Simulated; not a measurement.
**FePt (Tetraferroplatinum): parallel and opposed starts**

Aim: find out whether FePt (Tetraferroplatinum) carries moments, and which collinear order costs least.

Program: an electronic-structure code. Level of theory: LDA; plane-wave spin-polarised DFT, collinear, default PAW files, self-consistent single point. Results are calculated unless marked as measured.

## (1) Set-up

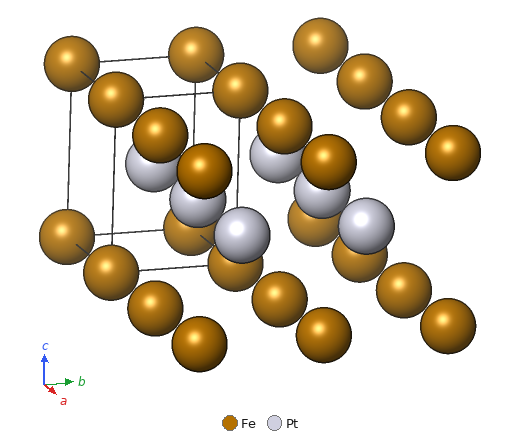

Start, viewed slightly off an axis; iron orange, platinum light grey. 3×2×1 cells are drawn. Some periodic images of atoms are drawn too.

## (2) Run 1 (ferro +)

The first start has every moment pointing the same way.

input.yaml reads:

```yaml
crystal:
  lattice:
    - [2.7235, 0.0, 0.0]
    - [0.0, 2.7235, 0.0]
    - [0.0, 0.0, 3.72]
  atoms:
    - { symbol: Fe, position: [0.0, 0.0, 0.0], spin: 2.8 }
    - { symbol: Pt, position: [0.5, 0.5, 0.5] }
magnetization:
  spin_polarized: true
kpoints:
  mp_grid: { grid: [12, 12, 10] }
hamiltonian:
  xc: lda
scf:
  occupations: { method: fermi_dirac, width: 0.1 }
  lower_state_search: "off"
checkpoint:
  write: ground.run
  compress: false
  write_wavefunctions: false
  write_every: 100000
```

Started as:

```
> dft run input.yaml --threads 4 --pin off --max-ram 8192MiB --backend cpu --events-out ev --progress --plain --runs-dir out
```

Numbers of over 12 decimals in the logs are rounded to 6 here.

The log of the run:

```text
Engine: dft, x86_64-unknown-linux-gnu
Pseudopotentials: kind: paw
Pseudopotential: Fe, paw, valence charge 16, recommended cutoff 420 eV (normal), Fe.paw
Pseudopotential: Pt, paw, valence charge 18, recommended cutoff 420 eV (normal), Pt.paw
Functional definition: SPW92
  exchange = slater_x
  correlation = pw_c
Crystal: 2 atoms, lattice volume = 27.593 Å³
Basis set: ecut = 420 eV, 545 PW (Γ)
Bands: 23, of which v1, the nominal top of the filled ones, is band 17 counted from 1 (16 counted from 0)
Symmetry: 16 space group operations
Space group: P4/mmm (ITA 123), of the structure as read, at distance tolerance 3.0e-5 Å
Magnetic group: BNS 123.339 (UNI 999), of the structure as read, at distance tolerance 3.0e-5 Å
k-points: 168 of 1440
Non-local potential: Fe, projectors of the file, l = 0: 3, l = 1: 2, l = 2: 3, l = 3: 1
Non-local potential: Pt, projectors of the file, l = 0: 3, l = 1: 2, l = 2: 2, l = 3: 1
PAW form: soft (Blöchl's): semilocal exchange-correlation on the pseudo side does not see the compensation charge
PAW frozen core: Fe, regenerated for the run's functional, and the local potential with it (the file was generated under x = pbe(κ = 0.804, μ = 0.219515), c = pbe(β = 0.066725))
PAW frozen core: Pt, regenerated for the run's functional, and the local potential with it (the file was generated under x = pbe(κ = 0.804, μ = 0.219515), c = pbe(β = 0.066725))
PAW one-centre angular grid: Fe, 590 points (default); XC on 64 Gauss nodes
PAW one-centre angular grid: Pt, 590 points (default); XC on 64 Gauss nodes
Initial density: superposition of atomic densities (chi_scale 0.1, normalization cell)
Starting moments: Σ|m| = 2.8 μB on 1 of 2 sites
Initial wavefunctions: pseudopotential atomic-orbital guess
Functional: x = slater, c = lda
SCF iter   1: F=—  HF=-16667.832549 eV  |F-HF|=—  |Δ(HF+E_count)|=         —  Δρ=2.16e-1 (↑9.42e-2 ↓2.16e-1)  dr2=3.60e1  dr2_m=1.91e0  M=1.519 μB ∫|m|=1.594 μB  β_m=0.30  ethr=3.10e-3  ⟨swp⟩=4.6  Hψ=28378  notcnv=0
preconditioner: auto → none  [metal: Δε(μ)=0.007 eV  Ē_g=9.358 eV  σ=0.100 eV  W_gap=0.02  n_scr=6 (ndim 8)  ℏωp=30.0 eV  f_vac=0.000  D(μ)=2.88/eV (n_scr^D=36)  sad-step TF]
SCF iter   2: F=—  HF=-16666.175107 eV  |F-HF|=—  |Δ(HF+E_count)|=    1.66e0  Δρ=1.17e-1 (↑8.67e-2 ↓1.17e-1)  dr2=7.84e0  dr2_m=1.50e-1  M=2.831 μB ∫|m|=2.857 μB  β_m=1.00  ethr=3.10e-3  ⟨swp⟩=3.0  Hψ=17939  notcnv=0  defer=47
SCF iter   3: F=—  HF=-16665.072795 eV  |F-HF|=—  |Δ(HF+E_count)|=    1.10e0  Δρ=3.95e-2 (↑1.69e-2 ↓3.95e-2)  dr2=2.50e-1  dr2_m=1.29e-1  M=3.045 μB ∫|m|=3.104 μB  β_m=1.00  ethr=3.10e-3  ⟨swp⟩=2.8  Hψ=17392  notcnv=0  defer=39
SCF iter   4: F=—  HF=-16665.056680 eV  |F-HF|=—  |Δ(HF+E_count)|=   1.61e-2  Δρ=1.35e-2 (↑9.00e-3 ↓1.35e-2)  dr2=5.60e-2  dr2_m=7.39e-3  M=3.100 μB ∫|m|=3.173 μB  β_m=1.00  ethr=7.36e-4  ⟨swp⟩=2.0  Hψ=11613  notcnv=0  defer=47
SCF iter   5: F=—  HF=-16665.113852 eV  |F-HF|=—  |Δ(HF+E_count)|=   5.72e-2  Δρ=4.22e-3 (↑1.69e-3 ↓4.22e-3)  dr2=5.33e-3  dr2_m=1.34e-3  M=3.123 μB ∫|m|=3.203 μB  β_m=0.30  ethr=1.65e-4  ⟨swp⟩=2.8  Hψ=13417  notcnv=0  defer=47
Mixer restart at iter 5: flushing history
spin-set hold released at iteration 5 (site moments contracting): the magnetisation degrees of freedom join the quasi-Newton model from the next iteration; the mixer history was flushed
SCF iter   6: F=—  HF=-16665.155106 eV  |F-HF|=—  |Δ(HF+E_count)|=   4.13e-2  Δρ=4.38e-3 (↑4.38e-3 ↓2.14e-3)  dr2=5.30e-3  dr2_m=1.60e-3  M=3.127 μB ∫|m|=3.211 μB  β_m=0.60  ethr=1.57e-5  ⟨swp⟩=2.0  Hψ=9397  notcnv=0  defer=47
SCF iter   7: F=—  HF=-16665.267416 eV  |F-HF|=—  |Δ(HF+E_count)|=   1.12e-1  Δρ=3.38e-2 (↑1.36e-2 ↓3.38e-2)  dr2=7.19e-1  dr2_m=3.46e-2  M=3.289 μB ∫|m|=3.374 μB  β_m=0.24  ethr=1.56e-5  ⟨swp⟩=2.3  Hψ=15313  notcnv=0  defer=47  recentre
SCF iter   8: F=—  HF=-16665.194735 eV  |F-HF|=—  |Δ(HF+E_count)|=   7.27e-2  Δρ=3.95e-3 (↑3.65e-3 ↓3.95e-3)  dr2=1.15e-4  dr2_m=3.60e-3  M=3.182 μB ∫|m|=3.273 μB  β_m=0.50  ethr=1.56e-5  ⟨swp⟩=2.0  Hψ=17656  notcnv=0  defer=49
SCF iter   9: F=—  HF=-16665.199767 eV  |F-HF|=—  |Δ(HF+E_count)|=   5.03e-3  Δρ=2.21e-3 (↑2.21e-3 ↓8.55e-4)  dr2=7.30e-4  dr2_m=4.88e-4  M=3.218 μB ∫|m|=3.316 μB  β_m=0.47  ethr=3.38e-7  ⟨swp⟩=2.5  Hψ=14421  notcnv=0  defer=49
SCF iter  10: F=—  HF=-16665.199795 eV  |F-HF|=—  |Δ(HF+E_count)|=   2.76e-5  Δρ=5.23e-4 (↑2.41e-4 ↓5.23e-4)  dr2=1.51e-4  dr2_m=1.59e-5  M=3.218 μB ∫|m|=3.317 μB  β_m=0.47  ethr=3.38e-7  ⟨swp⟩=2.0  Hψ=13511  notcnv=0  defer=49
SCF iter  11: F=—  HF=-16665.199785 eV  |F-HF|=—  |Δ(HF+E_count)|=   1.04e-5  Δρ=8.83e-5 (↑4.42e-5 ↓8.83e-5)  dr2=8.56e-7  dr2_m=9.31e-7  M=3.219 μB ∫|m|=3.317 μB  β_m=0.68  ethr=3.38e-7  ⟨swp⟩=1.2  Hψ=7880  notcnv=0  defer=49
SCF iter  12: F=—  HF=-16665.199784 eV  |F-HF|=—  |Δ(HF+E_count)|=   8.47e-8  Δρ=2.33e-5 (↑1.52e-5 ↓2.33e-5)  dr2=4.48e-8  dr2_m=8.10e-8  M=3.219 μB ∫|m|=3.317 μB  β_m=0.71  ethr=2.94e-10  ⟨swp⟩=1.7  Hψ=21376  notcnv=0
SCF iter  13: F=-16665.199784 eV  HF=-16665.199784 eV  |F-HF|=5.09e-9  |Δ(HF+E_count)|=   1.96e-8  Δρ=4.42e-6 (↑1.45e-6 ↓4.42e-6)  dr2=5.69e-9  dr2_m=1.52e-9  M=3.219 μB ∫|m|=3.317 μB  ethr=1.32e-10  ⟨swp⟩=1.0  Hψ=19915  notcnv=0
SCF 1 converged in 13 iterations: F = -16665.199784 eV  dr2 = 5.69e-9
  greatest PAW one-centre occupation: 1.004 electrons in one spin orbital (limit 2), on the Fe atom at site 0 (counted from 0), in its partial waves of l = 1
SCF converged after 13 iterations
Magnetization: 3.2187 μB (18.6093 up, 15.3907 down)
Absolute magnetization: 3.3176 μB (∫|ρ↑−ρ↓|, with the PAW one-centre terms)
Spin contamination: 0.0714 ħ² per cell (⟨S²⟩ above its minimum at these occupations)
Per-site moments (μB) at R_I (Å): [(2.864407, 1.104416), (0.377568, 1.104416)]
Free energy (F): -16665.199784 eV
Harris-Foulkes:  -16665.199784 eV  (|F-HF|=5.09e-9)
Internal energy: -16665.147823 eV  (E = F + TS)
E sigma→0 (E₀):  -16665.173804 eV
Entropy (-TS):   -0.051961 eV (-25.981 meV/atom)
Fermi energy:    20.140635 eV
--- Per-component energies (eV) ---
  E_band       = -376.773254
  E_kinetic    = 985.083480
  E_local      = -3658.773969  (includes V_loc(G=0)·N_el)
  E_nonlocal   = 432.549129
  E_hartree    = 1456.568692
  E_xc         = -376.611312
  E_vxc        = -453.133267  (∫ρ·V_xc dr)
  E_paw        = -10484.655809  (= ΣΔE_a)
  E_vpaw       = -595.634766  (= ΣTr[D̂ρ^β])
  E_aug_tail   = 0.001000  (compensation charges beyond the density's cutoff)
  E_ewald      = -5020.174440
  E_core_change = 0.865405  (= ΣΔE_core)
  E_smearing   = -0.051961  (= −TS)
  E_closure    = 0.000000  (closes the sum)
  Σ components = -16665.199784   (vs F -16665.199784, Δ=0.00e0)
```

It took 10 s on 4 threads of Intel Xeon Platinum 8259CL at 2.50GHz (Skylake/Cascade Lake), shared host; peak memory 0.48 GiB; 22 s of CPU time.

The column dr2 measures how far the density is from self-consistency, as an energy; F and HF (Harris–Foulkes) agree once it is small.

Site moment by atom:

| atom | site moment (μB) |
| --- | --- |
| Fe1 | 2.86 |
| Pt2 | 0.38 |

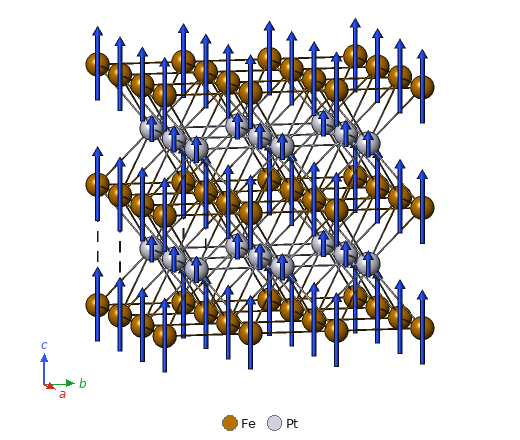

Site moment as arrows, the longest 2.86 μB. Up and down stand for the sign. Arrows give size and sign along the axis of quantisation, drawn up and down the page. Each arrow also spans its atom, so small moments look longer than they are. 3×3×2 cells are drawn. Some periodic images of atoms are drawn too.

The run ends ferromagnetic, with moments up to 2.86 μB.

## (3) Start 2: antiferro q=(1/2,1/2,1/2) +−

Wavevectors q are in fractions of the reciprocal vectors of the first cell as typed.

Now an order with opposed moments, at the same cutoff and smearing.

This order needs a doubled cell of 4 atoms.

input.yaml, the sections that differ from step 2:

```yaml
crystal:
  lattice:
    - [5.447, 0.0, 0.0]
    - [2.7235, 2.7235, 0.0]
    - [2.7235, 0.0, 3.72]
  atoms:
    - { symbol: Fe, position: [0.0, 0.0, 0.0], spin: 2.8 }
    - { symbol: Fe, position: [0.5, 0.0, 0.0], spin: -2.8 }
    - { symbol: Pt, position: [0.75, 0.5, 0.5] }
    - { symbol: Pt, position: [0.25, 0.5, 0.5] }
kpoints:
  mp_grid: { grid: [12, 12, 12] }
# magnetization, hamiltonian, scf, checkpoint: as in step 2
```

The log of the run:

```text
[...]
Crystal: 4 atoms, lattice volume = 55.186 Å³
Basis set: ecut = 420 eV, 1081 PW (Γ)
Bands: 45, of which v1, the nominal top of the filled ones, is band 34 counted from 1 (33 counted from 0)
Symmetry: 16 space group operations
[...]
k-points: 163 of 1728
[...]
Starting moments: Σ|m| = 5.6 μB on 2 of 4 sites
Starting magnetic order: antiferromagnet; a translation exchanges its spin sublattices: spin-degenerate at every k-point
[...]
SCF iter   1: F=—  HF=-33335.610237 eV  |F-HF|=—  |Δ(HF+E_count)|=         —  Δρ=1.72e-1 (↑1.72e-1 ↓1.72e-1)  dr2=7.57e1  dr2_m=4.15e0  M=0.000 μB ∫|m|=2.895 μB  β_m=0.30  ethr=3.10e-3  ⟨swp⟩=5.3  Hψ=23803  notcnv=0  defer=133
[...]
spin=Collinear: Kerker preconditioning applied to the charge; magnetization (m = ρ↑ − ρ↓) channel mixes plain (no charge-response kernel on spin).
SCF iter   2: F=—  HF=-33332.884646 eV  |F-HF|=—  |Δ(HF+E_count)|=    2.73e0  Δρ=1.14e-1 (↑1.14e-1 ↓1.14e-1)  dr2=2.03e1  dr2_m=3.45e-1  M=0.000 μB ∫|m|=5.479 μB  β_m=1.00  ethr=3.10e-3  ⟨swp⟩=3.0  Hψ=16464  notcnv=0  defer=295
[...]
SCF iter  22: F=-33330.342540 eV  HF=-33330.342540 eV  |F-HF|=6.33e-10  |Δ(HF+E_count)|=   1.62e-7  Δρ=7.08e-7 (↑7.08e-7 ↓7.08e-7)  dr2=1.14e-9  dr2_m=1.44e-11  M=0.000 μB ∫|m|=5.838 μB  ethr=3.29e-11  ⟨swp⟩=1.0  Hψ=20806  notcnv=0
SCF 1 converged in 22 iterations: F = -33330.342540 eV  dr2 = 1.14e-9
[...]
SCF converged after 22 iterations
an eigenvalue changed by more than its tolerance at an iteration that met the thresholds in force, so the SCF went on 2 times, its first undamped step at iteration 20: the last check found none over its tolerance
Magnetization: 0.0000 μB (34.0000 up, 34.0000 down)
Absolute magnetization: 5.8533 μB (∫|ρ↑−ρ↓|, with the PAW one-centre terms)
[...]
Per-site moments (μB) at R_I (Å): [(2.779826, 1.104416), (-2.779826, 1.104416), (-3.647218383022761e-18, 1.104416), (3.647218383022854e-18, 1.104416)]
Free energy (F): -33330.342540 eV
[...]
Internal energy: -33330.187129 eV  (E = F + TS)
E sigma→0 (E₀):  -33330.264835 eV
Entropy (-TS):   -0.155411 eV (-38.853 meV/atom)
Fermi energy:    20.361236 eV
[...]
```

Wall time 15 s (4 threads); peak memory 0.77 GiB.

Site moment by atom:

| atom | site moment (μB) |
| --- | --- |
| Fe1 | 2.78 |
| Fe2 | -2.78 |
| Pt3 | 0.00 |
| Pt4 | 0.00 |

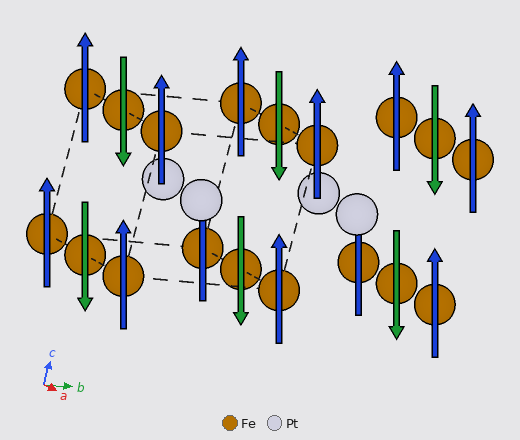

Site moment as arrows, the longest 2.78 μB. Up and down stand for the sign. Arrows give size and sign along the axis of quantisation, drawn up and down the page. The two directions have two colours. 1×2×1 cells are drawn. Some periodic images of atoms are drawn too.

The run ends antiferromagnetic, with moments up to 2.78 μB, 14.3 meV an atom above the first run in free energy.

## (4) Order 3, typed as antiferro q=(0,1/2,1/2) +−

A self-consistent run from these starting moments shows which magnetic state they lead to.

This order needs a doubled cell of 4 atoms.

This run holds the same structure in another cell (a 5.447 → 2.724 Å, b 3.852 → 5.447 Å, α 65.3 → 53.8°, β 53.8 → 90.0°, γ 45.0 → 90.0°).

input.yaml, the sections that differ from step 3:

```yaml
crystal:
  lattice:
    - [2.7235, 0.0, 0.0]
    - [0.0, 5.447, 0.0]
    - [0.0, 2.7235, 3.72]
  atoms:
    - { symbol: Fe, position: [0.0, 0.0, 0.0], spin: 2.8 }
    - { symbol: Fe, position: [0.0, 0.5, 0.0], spin: -2.8 }
    - { symbol: Pt, position: [0.5, 0.0, 0.5] }
    - { symbol: Pt, position: [0.5, 0.5, 0.5] }
kpoints:
  mp_grid: { grid: [12, 9, 9] }
# magnetization, hamiltonian, scf, checkpoint: as in step 3
```

The log of the run:

```text
[...]
Crystal: 4 atoms, lattice volume = 55.186 Å³
Basis set: ecut = 420 eV, 1081 PW (Γ)
Bands: 45, of which v1, the nominal top of the filled ones, is band 34 counted from 1 (33 counted from 0)
Symmetry: 8 space group operations
[...]
k-points: 175 of 972
[...]
Starting moments: Σ|m| = 5.6 μB on 2 of 4 sites
[...]
Absolute magnetization: 5.7778 μB (∫|ρ↑−ρ↓|, with the PAW one-centre terms)
[...]
Per-site moments (μB) at R_I (Å): [(2.757258, 1.104416), (-2.757258, 1.104416), (2.887382812955946e-16, 1.104416), (-2.887382812955946e-16, 1.104416)]
Free energy (F): -33330.060507 eV
[...]
Internal energy: -33329.878603 eV  (E = F + TS)
E sigma→0 (E₀):  -33329.969555 eV
Entropy (-TS):   -0.181904 eV (-45.476 meV/atom)
Fermi energy:    20.251851 eV
[...]
[key lines of the parts left out:]
SCF converged after 17 iterations
Magnetization: 0.0000 μB (34.0000 up, 34.0000 down)
```

Wall time 9.8 s (4 threads); peak memory 0.79 GiB.

Site moment by atom:

| atom | site moment (μB) |
| --- | --- |
| Fe1 | 2.76 |
| Fe2 | -2.76 |
| Pt3 | 0.00 |
| Pt4 | 0.00 |

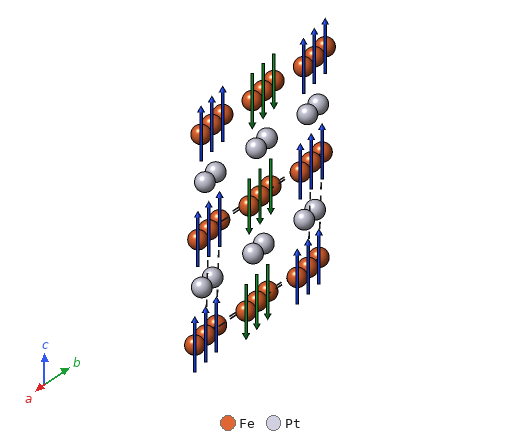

Site moment as arrows, the longest 2.76 μB. Up and down stand for the sign. Arrows give size and sign along the axis of quantisation, drawn up and down the page. The two directions have two colours. 2×1×2 cells are drawn. Some periodic images of atoms are drawn too.

The run ends antiferromagnetic, with moments up to 2.76 μB, 84.8 meV an atom above the first run in free energy.

## (5) Run 4 (antiferro q=(1/2,1/2,0) +−)

A self-consistent run from these starting moments shows which magnetic state they lead to.

The cell is doubled to 4 atoms to hold this order.

This run holds the same structure in another cell (a 2.724 → 5.447 Å, b 5.447 → 3.852 Å, c 4.610 → 3.720 Å, α 53.8 → 90.0°, γ 90.0 → 45.0°).

input.yaml, the sections that differ from step 4:

```yaml
crystal:
  lattice:
    - [5.447, 0.0, 0.0]
    - [2.7235, 2.7235, 0.0]
    - [0.0, 0.0, 3.72]
  atoms:
    - { symbol: Fe, position: [0.0, 0.0, 0.0], spin: 2.8 }
    - { symbol: Fe, position: [0.5, 0.0, 0.0], spin: -2.8 }
    - { symbol: Pt, position: [0.0, 0.5, 0.5] }
    - { symbol: Pt, position: [0.5, 0.5, 0.5] }
kpoints:
  mp_grid: { grid: [6, 12, 10] }
# magnetization, hamiltonian, scf, checkpoint: as in step 4
```

The log of the run:

```text
[...]
Crystal: 4 atoms, lattice volume = 55.186 Å³
Basis set: ecut = 420 eV, 1077 PW (Γ)
Bands: 45, of which v1, the nominal top of the filled ones, is band 34 counted from 1 (33 counted from 0)
Symmetry: 16 space group operations
[...]
k-points: 96 of 720
[...]
Starting moments: Σ|m| = 5.6 μB on 2 of 4 sites
[...]
Absolute magnetization: 5.3619 μB (∫|ρ↑−ρ↓|, with the PAW one-centre terms)
[...]
Per-site moments (μB) at R_I (Å): [(2.572136, 1.104416), (-2.572136, 1.104416), (-4.0905444484396706e-17, 1.104416), (4.0905444484396706e-17, 1.104416)]
Free energy (F): -33329.953076 eV
[...]
Internal energy: -33329.683822 eV  (E = F + TS)
E sigma→0 (E₀):  -33329.818449 eV
Entropy (-TS):   -0.269254 eV (-67.313 meV/atom)
Fermi energy:    20.413409 eV
[...]
[key lines of the parts left out:]
SCF converged after 17 iterations
Magnetization: 0.0000 μB (34.0000 up, 34.0000 down)
```

The job ended after 6.1 s (4 threads; peak memory 0.59 GiB).

The run ends antiferromagnetic, with moments up to 2.57 μB, 112 meV an atom above the first run in free energy.

## (6) Ranking

Lowest of the starts tried; no proof of the ground state. Ranking, by row:

| typed order | final state | order kept | energy over the lowest (meV an atom) | energy (meV a magnetic atom) | largest moment (μB) | net moment (μB a cell) | atoms |
| --- | --- | --- | --- | --- | --- | --- | --- |
| ferro + | ferromagnetic | yes | 0 | 0 | 2.864 | 3.219 | 2 |
| antiferro q=(1/2,1/2,1/2) +- | antiferromagnetic | yes | 14.26 | 28.51 | 2.78 | 0 | 4 |
| antiferro q=(0,1/2,1/2) +- | antiferromagnetic | yes | 84.77 | 169.5 | 2.757 | 0 | 4 |
| antiferro q=(1/2,1/2,0) +- | antiferromagnetic | yes | 111.6 | 223.2 | 2.572 | 0 | 4 |

## (7) Outcome

- lowest state found: ferromagnetic (typed ferro +)
- largest site moment in that state: 2.86 μB
- net moment a cell in that state: 3.22 μB
- next state: antiferromagnetic, 28.5 meV a magnetic atom higher

What this shows: Of the runs that finished, the ferromagnetic state from the start «ferro +» lies lowest, with moments up to 2.86 μB, 29 meV a magnetic atom below the next, an antiferromagnetic state. These are free energies at a smearing of 0.1 eV; extrapolated to zero width the step to the next state is 41.4 meV a magnetic atom.

Caveats: The k meshes of the cells are not all equivalent, which blurs small differences. Only free energies at a smearing of 0.1 eV are compared; with states at the Fermi level the differences shift at zero width. Only 4 distinct end states were reached, which is no proof of the ground state: further patterns and wavevectors are not in the ranking. The cell is a database entry; whether it is the phase that this substance takes at low temperature was not checked, so the results belong to this structure alone. The self-consistent state leaves out spin–orbit coupling, though moments sit on 4d or 5d atoms. The program's own search for lower states was off in the run that this rests on.

[Logs and program files are shortened in this print: banners, set-up blocks, solver, clock and traceback lines can be left out without a mark of their own.]

[Logs are printed without paths, hosts, clocks, repeated set-up lines and the standing remarks that a program may print on its own settings, such as how far it seeks lower states.]

[Hosts, paths, dates, database ids (printed as entryN), source tags and the programs' standing remarks are cut or masked in the printed files.]

[Where a cell is said to come from a database of computed structures, the database is the Materials Project.]
